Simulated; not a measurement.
# GaPH (doublet): PBE, r2SCAN, PBE0, B3LYP, CAM-B3LYP over vertical spin and charge gaps and displaced geometries, cc-pVDZ, part 2 of 3

Gaussian basis; cc-pVDZ, all electrons in the functionals. The steps go on from the part before.

## 14. PBE0, charge 0, doublet

Input file in.yaml:

```yaml
crystal:
  periodic: [false, false, false]
  atoms:
    - {symbol: P, position_ang: [0.000000, 0.000000, 1.935800]}
    - {symbol: Ga, position_ang: [0.000000, 0.000000, -0.192200]}
    - {symbol: H, position_ang: [0.000000, 0.000000, -1.743600]}
basis:
  gaussian: {orbitals: cc-pVDZ}
magnetization: {spin_polarized: true, initial_magnetization: 1}
hamiltonian: {xc: {name: PBE0}}
output: {forces: true, orbitals: {seedname: orbitals}}
```

The run is started by

```
$ dft run in.yaml --threads 1 --pin off --events-out ev --progress --plain --max-ram 2393MiB
```

Standard output:

```text
Functional definition: PBE0
  name "PBE0"
  cite "Adamo & Barone, J. Chem. Phys. 110, 6158 (1999) doi:10.1063/1.478522"
  cite "Perdew, Burke & Ernzerhof, Phys. Rev. Lett. 77, 3865 (1996) doi:10.1103/PhysRevLett.77.3865"
  parent pbe
  parameter a = 0.25
  parameter kappa = 0.804
  parameter beta = 0.06672455060314922
  exchange = (1 - a)*pbe_x(kappa = kappa, mu = beta*pi^2/3) + a*exact_x
  correlation = pbe_c(beta = beta)
558 factors; integrals over basis functions are off by at most 1.0e-3 eV
mean field evaluation 1: about -61668.8920 eV, gradient 1.2e1 eV
mean field evaluation 2: about -61665.4971 eV, gradient 2.3e1 eV
mean field evaluation 4: about -61669.9978 eV, gradient 5.1e-1 eV
mean field evaluation 8: about -61670.0236 eV, gradient 3.8e-2 eV
mean field evaluation 16: about -61670.0236 eV, gradient 1.1e-4 eV
mean field -61670.02361235 eV, -2266.3315663104 hartree, gradient 2.4e-5 eV, S^2 0.755962; 0 other end points of the search recorded, 0 dependent functions left out
the calculation of the forces begins
reference -61670.02363592 eV, -2266.3315671768 hartree; 24, 23 occupied and 26, 27 virtual orbitals, 558 factors
Total energy: -61670.02363592 eV, -2266.3315671768 hartree
Atom 0 at     0.000000     0.000000     1.935800 Å, force     0.000000     0.000000     0.206366 eV/Å
Atom 1 at     0.000000     0.000000    -0.192200 Å, force    -0.000000    -0.000000    -0.140496 eV/Å
Atom 2 at     0.000000     0.000000    -1.743600 Å, force     0.000000     0.000000    -0.065870 eV/Å
Dipole moment:     0.000000    -0.000000    -0.533017 e Å
```

Wall time 4.6 s (1 thread of Arm Neoverse N1, shared host).

From the report: ⟨S²⟩ of the determinant 0.756 (pure doublet: 0.75).

## 15. PBE0, charge 0, quartet

in.yaml, as its differences from that of step 14:

```diff
@@ -8,3 +8,3 @@
   gaussian: {orbitals: cc-pVDZ}
-magnetization: {spin_polarized: true, initial_magnetization: 1}
+magnetization: {spin_polarized: true, initial_magnetization: 3}
 hamiltonian: {xc: {name: PBE0}}
```

Same command.

Standard output:

```text
Functional definition: PBE0
  name "PBE0"
  cite "Adamo & Barone, J. Chem. Phys. 110, 6158 (1999) doi:10.1063/1.478522"
  cite "Perdew, Burke & Ernzerhof, Phys. Rev. Lett. 77, 3865 (1996) doi:10.1103/PhysRevLett.77.3865"
  parent pbe
  parameter a = 0.25
  parameter kappa = 0.804
  parameter beta = 0.06672455060314922
  exchange = (1 - a)*pbe_x(kappa = kappa, mu = beta*pi^2/3) + a*exact_x
  correlation = pbe_c(beta = beta)
558 factors; integrals over basis functions are off by at most 1.0e-3 eV
mean field evaluation 1: about -61666.1153 eV, gradient 7.9e0 eV
mean field evaluation 2: about -61666.5622 eV, gradient 3.5e0 eV
mean field evaluation 4: about -61666.6472 eV, gradient 6.3e-1 eV
mean field evaluation 8: about -61666.6763 eV, gradient 2.6e-2 eV
mean field evaluation 16: about -61666.6763 eV, gradient 1.6e-5 eV
mean field evaluation 32: about -61666.6763 eV, gradient 3.5e-3 eV
mean field evaluation 64: about -61666.9757 eV, gradient 3.1e0 eV
mean field -61667.55124004 eV, -2266.2407083038 hartree, gradient 1.4e-5 eV, S^2 3.761577; 6 other end points of the search recorded, 0 dependent functions left out
the calculation of the forces begins
reference -61667.55126632 eV, -2266.2407092698 hartree; 25, 22 occupied and 25, 28 virtual orbitals, 558 factors
Total energy: -61667.55126632 eV, -2266.2407092698 hartree
Atom 0 at     0.000000     0.000000     1.935800 Å, force    -0.000000     0.000000     3.460974 eV/Å
Atom 1 at     0.000000     0.000000    -0.192200 Å, force     0.000000    -0.000000    -3.713984 eV/Å
Atom 2 at     0.000000     0.000000    -1.743600 Å, force     0.000000     0.000000     0.253010 eV/Å
Dipole moment:    -0.000000    -0.000000     0.113726 e Å
```

Run time: 14 s. Hardware: 1 thread of Arm Neoverse N1, shared host.

From the report: ⟨S²⟩ of the determinant 3.762 (pure quartet: 3.75).

From charge 0, doublet: +2.472 eV.

## 16. PBE0, charge 1, singlet

in.yaml, as its differences from that of step 15:

```diff
@@ -8,3 +8,4 @@
   gaussian: {orbitals: cc-pVDZ}
-magnetization: {spin_polarized: true, initial_magnetization: 3}
+total_charge: 1
+magnetization: {spin_polarized: true, initial_magnetization: 0}
 hamiltonian: {xc: {name: PBE0}}
```

Launched as before.

Standard output:

```text
Functional definition: PBE0
  name "PBE0"
  cite "Adamo & Barone, J. Chem. Phys. 110, 6158 (1999) doi:10.1063/1.478522"
  cite "Perdew, Burke & Ernzerhof, Phys. Rev. Lett. 77, 3865 (1996) doi:10.1103/PhysRevLett.77.3865"
  parent pbe
  parameter a = 0.25
  parameter kappa = 0.804
  parameter beta = 0.06672455060314922
  exchange = (1 - a)*pbe_x(kappa = kappa, mu = beta*pi^2/3) + a*exact_x
  correlation = pbe_c(beta = beta)
558 factors; integrals over basis functions are off by at most 1.0e-3 eV
mean field evaluation 1: about -61659.7454 eV, gradient 1.1e1 eV
mean field evaluation 2: about -61659.4423 eV, gradient 1.2e1 eV
mean field evaluation 4: about -61660.7223 eV, gradient 1.9e-1 eV
mean field evaluation 8: about -61660.7437 eV, gradient 1.4e-2 eV
mean field evaluation 16: about -61660.9203 eV, gradient 1.1e0 eV
mean field evaluation 32: about -61661.1716 eV, gradient 1.5e0 eV
mean field evaluation 64: about -61661.7918 eV, gradient 1.5e-5 eV
mean field -61661.79185267 eV, -2266.0290547221 hartree, gradient 7.1e-5 eV, S^2 1.008232; 6 other end points of the search recorded, 0 dependent functions left out
the calculation of the forces begins
reference -61661.79187809 eV, -2266.0290556563 hartree; 23, 23 occupied and 27, 27 virtual orbitals, 558 factors
Total energy: -61661.79187809 eV, -2266.0290556563 hartree
Atom 0 at     0.000000     0.000000     1.935800 Å, force    -0.000000     0.000000     2.490786 eV/Å
Atom 1 at     0.000000     0.000000    -0.192200 Å, force     0.000000    -0.000000    -2.675930 eV/Å
Atom 2 at     0.000000     0.000000    -1.743600 Å, force    -0.000000     0.000000     0.185144 eV/Å
Dipole moment:     0.000000    -0.000000    -0.122207 e Å
```

Run time: 15 s. Hardware: 1 thread of Arm Neoverse N1, shared host.

From the report: ⟨S²⟩ of the determinant 1.008 (pure singlet: 0.00). The determinant is far from a pure spin state, so its energy mixes those of several spin states (harmless only where they are near-degenerate, as at dissociation).

From charge 0, doublet: +8.232 eV.

## 17. PBE0, charge 1, triplet

in.yaml, as its differences from that of step 16:

```diff
@@ -9,3 +9,3 @@
 total_charge: 1
-magnetization: {spin_polarized: true, initial_magnetization: 0}
+magnetization: {spin_polarized: true, initial_magnetization: 2}
 hamiltonian: {xc: {name: PBE0}}
```

Launched as before.

Standard output:

```text
Functional definition: PBE0
  name "PBE0"
  cite "Adamo & Barone, J. Chem. Phys. 110, 6158 (1999) doi:10.1063/1.478522"
  cite "Perdew, Burke & Ernzerhof, Phys. Rev. Lett. 77, 3865 (1996) doi:10.1103/PhysRevLett.77.3865"
  parent pbe
  parameter a = 0.25
  parameter kappa = 0.804
  parameter beta = 0.06672455060314922
  exchange = (1 - a)*pbe_x(kappa = kappa, mu = beta*pi^2/3) + a*exact_x
  correlation = pbe_c(beta = beta)
558 factors; integrals over basis functions are off by at most 1.0e-3 eV
mean field evaluation 1: about -61661.1985 eV, gradient 1.1e1 eV
mean field evaluation 2: about -61661.3101 eV, gradient 9.8e0 eV
mean field evaluation 4: about -61662.0986 eV, gradient 2.1e-1 eV
mean field evaluation 8: about -61662.1267 eV, gradient 1.7e-2 eV
mean field evaluation 16: about -61662.1267 eV, gradient 2.7e-5 eV
mean field -61662.12671579 eV, -2266.0413607147 hartree, gradient 2.7e-5 eV, S^2 2.006053; 0 other end points of the search recorded, 0 dependent functions left out
the calculation of the forces begins
reference -61662.12674243 eV, -2266.0413616935 hartree; 24, 22 occupied and 26, 28 virtual orbitals, 558 factors
Total energy: -61662.12674243 eV, -2266.0413616935 hartree
Atom 0 at     0.000000     0.000000     1.935800 Å, force     0.000000     0.000000     2.494979 eV/Å
Atom 1 at     0.000000     0.000000    -0.192200 Å, force    -0.000000    -0.000000    -2.666906 eV/Å
Atom 2 at     0.000000     0.000000    -1.743600 Å, force     0.000000     0.000000     0.171927 eV/Å
Dipole moment:     0.000000    -0.000000    -0.139621 e Å
```

Run time: 4.2 s. Hardware: 1 thread of Arm Neoverse N1, shared host.

From the report: ⟨S²⟩ of the determinant 2.006 (pure triplet: 2.00).

From charge 0, doublet: +7.897 eV.

## 18. PBE0, displaced geometry v1

Input file in.yaml:

```yaml
crystal:
  periodic: [false, false, false]
  atoms:
    - {symbol: P, position_ang: [-0.015433, -0.009008, 1.957440]}
    - {symbol: Ga, position_ang: [-0.016266, -0.025151, -0.181713]}
    - {symbol: H, position_ang: [0.031698, 0.034159, -1.775727]}
basis:
  gaussian: {orbitals: cc-pVDZ}
magnetization: {spin_polarized: true, initial_magnetization: 1}
hamiltonian: {xc: {name: PBE0}}
output: {orbitals: {seedname: orbitals}}
```

The command is unchanged.

Standard output, cut to the lines that bear on the results:

```text
Functional definition: PBE0
  name "PBE0"
  cite "Adamo & Barone, J. Chem. Phys. 110, 6158 (1999) doi:10.1063/1.478522"
  cite "Perdew, Burke & Ernzerhof, Phys. Rev. Lett. 77, 3865 (1996) doi:10.1103/PhysRevLett.77.3865"
  parent pbe
[...]
558 factors; integrals over basis functions are off by at most 9.7e-4 eV
[...]
mean field -61670.01229164 eV, -2266.3311502819 hartree, gradient 5.5e-6 eV, S^2 0.756167; 1 other end points of the search recorded, 0 dependent functions left out
reference -61670.01231521 eV, -2266.3311511482 hartree; 24, 23 occupied and 26, 27 virtual orbitals, 558 factors
Total energy: -61670.01231521 eV, -2266.3311511482 hartree
```

Wall time 20 s (1 thread of Arm Neoverse N1, shared host).

From the report: ⟨S²⟩ of the determinant 0.756 (pure doublet: 0.75).

From charge 0, doublet: +0.011 eV.

Orbitals, density, ELF and potential are computed afterwards from the orbital file.

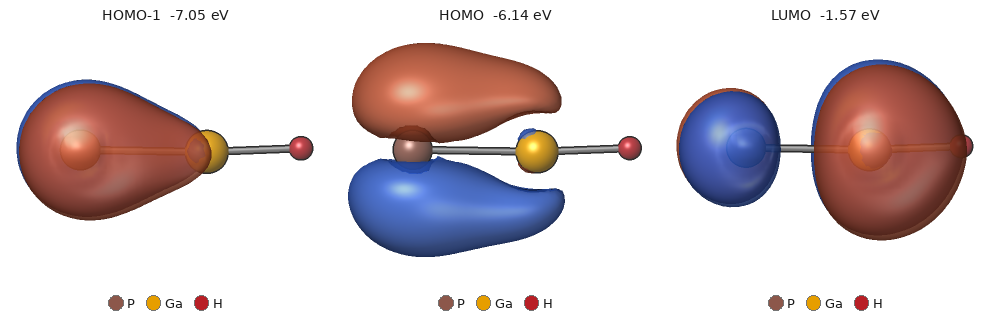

PBE0/cc-pVDZ orbitals (alpha spin) near the gap, drawn at the value that encloses 70 % of each; the two colours are the two signs.

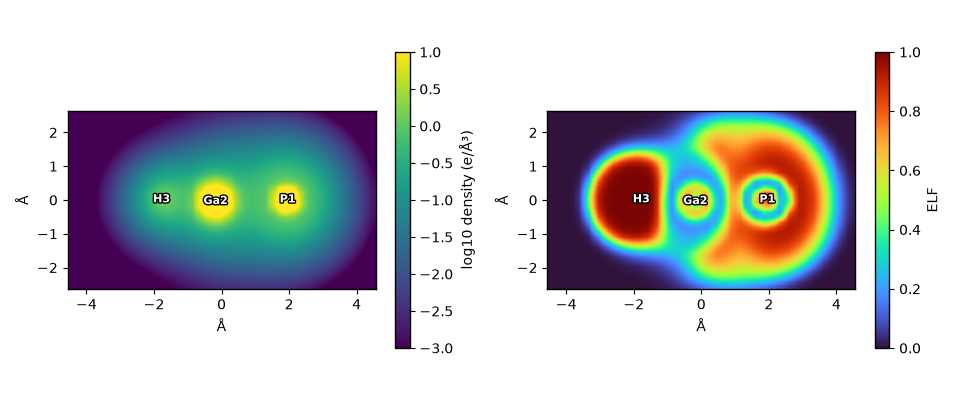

Density (left) and ELF (right) in a plane through or near 3 of the atoms.

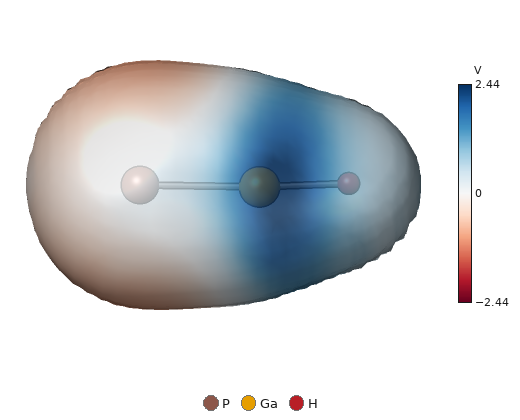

The potential that a unit positive charge feels on the 0.002 e/bohr³ surface, from -1.00 V near P1 to 2.44 V near Ga2.

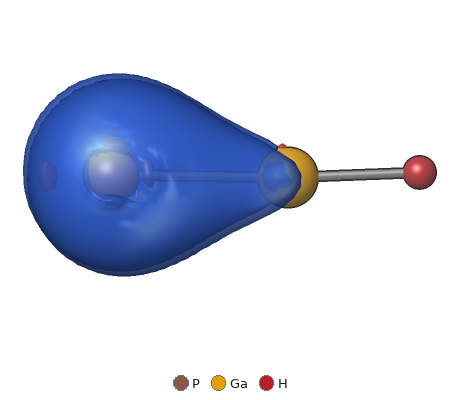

Spin density at ±0.02 e/Å³ (alpha excess blue, beta excess red).

## 19. PBE0, displaced geometry v2

Input file in.yaml:

```yaml
crystal:
  periodic: [false, false, false]
  atoms:
    - {symbol: P, position_ang: [0.084376, 0.005225, 1.930798]}
    - {symbol: Ga, position_ang: [-0.080498, 0.013599, -0.185609]}
    - {symbol: H, position_ang: [-0.003878, -0.018825, -1.745189]}
basis:
  gaussian: {orbitals: cc-pVDZ}
magnetization: {spin_polarized: true, initial_magnetization: 1}
hamiltonian: {xc: {name: PBE0}}
output: {forces: true, orbitals: {seedname: orbitals}}
```

Launched as before.

Standard output:

```text
Functional definition: PBE0
  name "PBE0"
  cite "Adamo & Barone, J. Chem. Phys. 110, 6158 (1999) doi:10.1063/1.478522"
  cite "Perdew, Burke & Ernzerhof, Phys. Rev. Lett. 77, 3865 (1996) doi:10.1103/PhysRevLett.77.3865"
  parent pbe
  parameter a = 0.25
  parameter kappa = 0.804
  parameter beta = 0.06672455060314922
  exchange = (1 - a)*pbe_x(kappa = kappa, mu = beta*pi^2/3) + a*exact_x
  correlation = pbe_c(beta = beta)
558 factors; integrals over basis functions are off by at most 9.9e-4 eV
mean field evaluation 1: about -61668.8799 eV, gradient 1.2e1 eV
mean field evaluation 2: about -61665.4985 eV, gradient 2.3e1 eV
mean field evaluation 4: about -61669.9839 eV, gradient 5.2e-1 eV
mean field evaluation 8: about -61670.0102 eV, gradient 4.0e-2 eV
mean field evaluation 16: about -61670.0103 eV, gradient 3.9e-4 eV
mean field evaluation 32: about -61670.0103 eV, gradient 3.3e-9 eV
mean field -61670.01027563 eV, -2266.3310761953 hartree, gradient 1.2e-10 eV, S^2 0.755884; 1 other end points of the search recorded, 0 dependent functions left out
the calculation of the forces begins
reference -61670.01029922 eV, -2266.3310770622 hartree; 24, 23 occupied and 26, 27 virtual orbitals, 558 factors
Total energy: -61670.01029922 eV, -2266.3310770622 hartree
Atom 0 at     0.084376     0.005225     1.930798 Å, force    -0.060163     0.015324     0.321162 eV/Å
Atom 1 at    -0.080498     0.013599    -0.185609 Å, force     0.179452    -0.039405    -0.396319 eV/Å
Atom 2 at    -0.003878    -0.018825    -1.745189 Å, force    -0.119288     0.024082     0.075157 eV/Å
Dipole moment:    -0.067857     0.007344    -0.523689 e Å
```

Run time: 34 s. Hardware: 1 thread of Arm Neoverse N1, shared host.

From the report: ⟨S²⟩ of the determinant 0.756 (pure doublet: 0.75).

From charge 0, doublet: +0.013 eV.

## 20. B3LYP, charge 0, doublet

Input file in.yaml:

```yaml
crystal:
  periodic: [false, false, false]
  atoms:
    - {symbol: P, position_ang: [0.000000, 0.000000, 1.935800]}
    - {symbol: Ga, position_ang: [0.000000, 0.000000, -0.192200]}
    - {symbol: H, position_ang: [0.000000, 0.000000, -1.743600]}
basis:
  gaussian: {orbitals: cc-pVDZ}
magnetization: {spin_polarized: true, initial_magnetization: 1}
hamiltonian: {xc: {name: B3LYP}}
```

Launched as before.

Standard output, cut to the lines that bear on the results:

```text
Functional definition: B3LYP
  name "B3LYP"
  cite "Stephens, Devlin, Chabalowski & Frisch, J. Phys. Chem. 98, 11623 (1994) doi:10.1021/j100096a001"
  cite "Becke, Phys. Rev. A 38, 3098 (1988) doi:10.1103/PhysRevA.38.3098"
  cite "Lee, Yang & Parr, Phys. Rev. B 37, 785 (1988) doi:10.1103/PhysRevB.37.785"
  cite "Vosko, Wilk & Nusair, Can. J. Phys. 58, 1200 (1980) doi:10.1139/p80-159"
[...]
558 factors; integrals over basis functions are off by at most 1.0e-3 eV
[...]
mean field -61682.31765689 eV, -2266.7833641143 hartree, gradient 2.4e-5 eV, S^2 0.754566; 1 other end points of the search recorded, 0 dependent functions left out
reference -61682.31785689 eV, -2266.7833714641 hartree; 24, 23 occupied and 26, 27 virtual orbitals, 558 factors
Total energy: -61682.31785689 eV, -2266.7833714641 hartree
```

Wall time 5.5 s (1 thread of Arm Neoverse N1, shared host).

From the report: ⟨S²⟩ of the determinant 0.755 (pure doublet: 0.75).

## 21. B3LYP, charge 0, quartet

in.yaml, as its differences from that of step 20:

```diff
@@ -8,3 +8,3 @@
   gaussian: {orbitals: cc-pVDZ}
-magnetization: {spin_polarized: true, initial_magnetization: 1}
+magnetization: {spin_polarized: true, initial_magnetization: 3}
 hamiltonian: {xc: {name: B3LYP}}
```

Same command.

Standard output, cut to the lines that bear on the results:

```text
Functional definition: B3LYP
  name "B3LYP"
  cite "Stephens, Devlin, Chabalowski & Frisch, J. Phys. Chem. 98, 11623 (1994) doi:10.1021/j100096a001"
  cite "Becke, Phys. Rev. A 38, 3098 (1988) doi:10.1103/PhysRevA.38.3098"
  cite "Lee, Yang & Parr, Phys. Rev. B 37, 785 (1988) doi:10.1103/PhysRevB.37.785"
  cite "Vosko, Wilk & Nusair, Can. J. Phys. 58, 1200 (1980) doi:10.1139/p80-159"
[...]
558 factors; integrals over basis functions are off by at most 1.0e-3 eV
[...]
mean field -61679.68335465 eV, -2266.6865552925 hartree, gradient 2.0e-5 eV, S^2 3.757762; 6 other end points of the search recorded, 0 dependent functions left out
reference -61679.68355721 eV, -2266.6865627362 hartree; 25, 22 occupied and 25, 28 virtual orbitals, 558 factors
Total energy: -61679.68355721 eV, -2266.6865627362 hartree
```

Run time: 9.5 s. Hardware: 1 thread of Arm Neoverse N1, shared host.

From the report: ⟨S²⟩ of the determinant 3.758 (pure quartet: 3.75).

From charge 0, doublet: +2.634 eV.

## 22. B3LYP, charge 1, singlet

in.yaml, as its differences from that of step 21:

```diff
@@ -8,3 +8,4 @@
   gaussian: {orbitals: cc-pVDZ}
-magnetization: {spin_polarized: true, initial_magnetization: 3}
+total_charge: 1
+magnetization: {spin_polarized: true, initial_magnetization: 0}
 hamiltonian: {xc: {name: B3LYP}}
```

Launched as before.

Standard output, cut to the lines that bear on the results:

```text
Functional definition: B3LYP
  name "B3LYP"
  cite "Stephens, Devlin, Chabalowski & Frisch, J. Phys. Chem. 98, 11623 (1994) doi:10.1021/j100096a001"
  cite "Becke, Phys. Rev. A 38, 3098 (1988) doi:10.1103/PhysRevA.38.3098"
  cite "Lee, Yang & Parr, Phys. Rev. B 37, 785 (1988) doi:10.1103/PhysRevB.37.785"
  cite "Vosko, Wilk & Nusair, Can. J. Phys. 58, 1200 (1980) doi:10.1139/p80-159"
[...]
558 factors; integrals over basis functions are off by at most 1.0e-3 eV
[...]
mean field -61674.05836789 eV, -2266.4798408417 hartree, gradient 4.8e-5 eV, S^2 1.006010; 5 other end points of the search recorded, 0 dependent functions left out
reference -61674.05857338 eV, -2266.4798483934 hartree; 23, 23 occupied and 27, 27 virtual orbitals, 558 factors
Total energy: -61674.05857338 eV, -2266.4798483934 hartree
```

It took 13 s on 1 thread of Arm Neoverse N1, shared host.

From the report: ⟨S²⟩ of the determinant 1.006 (pure singlet: 0.00). The determinant is far from a pure spin state, so its energy mixes those of several spin states (harmless only where they are near-degenerate, as at dissociation).

From charge 0, doublet: +8.259 eV.

## 23. B3LYP, charge 1, triplet

in.yaml, as its differences from that of step 22:

```diff
@@ -9,3 +9,3 @@
 total_charge: 1
-magnetization: {spin_polarized: true, initial_magnetization: 0}
+magnetization: {spin_polarized: true, initial_magnetization: 2}
 hamiltonian: {xc: {name: B3LYP}}
```

Launched as before.

Standard output, cut to the lines that bear on the results:

```text
Functional definition: B3LYP
  name "B3LYP"
  cite "Stephens, Devlin, Chabalowski & Frisch, J. Phys. Chem. 98, 11623 (1994) doi:10.1021/j100096a001"
  cite "Becke, Phys. Rev. A 38, 3098 (1988) doi:10.1103/PhysRevA.38.3098"
  cite "Lee, Yang & Parr, Phys. Rev. B 37, 785 (1988) doi:10.1103/PhysRevB.37.785"
  cite "Vosko, Wilk & Nusair, Can. J. Phys. 58, 1200 (1980) doi:10.1139/p80-159"
[...]
558 factors; integrals over basis functions are off by at most 1.0e-3 eV
[...]
mean field -61674.33002308 eV, -2266.4898239858 hartree, gradient 5.8e-5 eV, S^2 2.004381; 0 other end points of the search recorded, 0 dependent functions left out
reference -61674.33022954 eV, -2266.4898315733 hartree; 24, 22 occupied and 26, 28 virtual orbitals, 558 factors
Total energy: -61674.33022954 eV, -2266.4898315733 hartree
```

Wall time 3.3 s (1 thread of Arm Neoverse N1, shared host).

From the report: ⟨S²⟩ of the determinant 2.004 (pure triplet: 2.00).

From charge 0, doublet: +7.988 eV.

## 24. B3LYP, displaced geometry v1

Input file in.yaml:

```yaml
crystal:
  periodic: [false, false, false]
  atoms:
    - {symbol: P, position_ang: [-0.015433, -0.009008, 1.957440]}
    - {symbol: Ga, position_ang: [-0.016266, -0.025151, -0.181713]}
    - {symbol: H, position_ang: [0.031698, 0.034159, -1.775727]}
basis:
  gaussian: {orbitals: cc-pVDZ}
magnetization: {spin_polarized: true, initial_magnetization: 1}
hamiltonian: {xc: {name: B3LYP}}
```

The command is unchanged.

Standard output, cut to the lines that bear on the results:

```text
Functional definition: B3LYP
  name "B3LYP"
  cite "Stephens, Devlin, Chabalowski & Frisch, J. Phys. Chem. 98, 11623 (1994) doi:10.1021/j100096a001"
  cite "Becke, Phys. Rev. A 38, 3098 (1988) doi:10.1103/PhysRevA.38.3098"
  cite "Lee, Yang & Parr, Phys. Rev. B 37, 785 (1988) doi:10.1103/PhysRevB.37.785"
  cite "Vosko, Wilk & Nusair, Can. J. Phys. 58, 1200 (1980) doi:10.1139/p80-159"
[...]
558 factors; integrals over basis functions are off by at most 9.7e-4 eV
[...]
mean field -61682.31269775 eV, -2266.7831818691 hartree, gradient 4.0e-6 eV, S^2 0.754717; 3 other end points of the search recorded, 0 dependent functions left out
reference -61682.31289808 eV, -2266.7831892311 hartree; 24, 23 occupied and 26, 27 virtual orbitals, 558 factors
Total energy: -61682.31289808 eV, -2266.7831892311 hartree
```

It took 26 s on 1 thread of Arm Neoverse N1, shared host.

From the report: ⟨S²⟩ of the determinant 0.755 (pure doublet: 0.75).

From charge 0, doublet: +0.005 eV.

## 25. B3LYP, displaced geometry v2

Input file in.yaml:

```yaml
crystal:
  periodic: [false, false, false]
  atoms:
    - {symbol: P, position_ang: [0.084376, 0.005225, 1.930798]}
    - {symbol: Ga, position_ang: [-0.080498, 0.013599, -0.185609]}
    - {symbol: H, position_ang: [-0.003878, -0.018825, -1.745189]}
basis:
  gaussian: {orbitals: cc-pVDZ}
magnetization: {spin_polarized: true, initial_magnetization: 1}
hamiltonian: {xc: {name: B3LYP}}
```

The command is unchanged.

Standard output, cut to the lines that bear on the results:

```text
Functional definition: B3LYP
  name "B3LYP"
  cite "Stephens, Devlin, Chabalowski & Frisch, J. Phys. Chem. 98, 11623 (1994) doi:10.1021/j100096a001"
  cite "Becke, Phys. Rev. A 38, 3098 (1988) doi:10.1103/PhysRevA.38.3098"
  cite "Lee, Yang & Parr, Phys. Rev. B 37, 785 (1988) doi:10.1103/PhysRevB.37.785"
  cite "Vosko, Wilk & Nusair, Can. J. Phys. 58, 1200 (1980) doi:10.1139/p80-159"
[...]
558 factors; integrals over basis functions are off by at most 9.9e-4 eV
[...]
mean field -61682.30434285 eV, -2266.7828748322 hartree, gradient 4.6e-6 eV, S^2 0.754512; 3 other end points of the search recorded, 0 dependent functions left out
reference -61682.30454363 eV, -2266.7828822106 hartree; 24, 23 occupied and 26, 27 virtual orbitals, 558 factors
Total energy: -61682.30454363 eV, -2266.7828822106 hartree
```

Wall time 33 s (1 thread of Arm Neoverse N1, shared host).

From the report: ⟨S²⟩ of the determinant 0.755 (pure doublet: 0.75).

From charge 0, doublet: +0.013 eV.

[end of part 2 of 3]
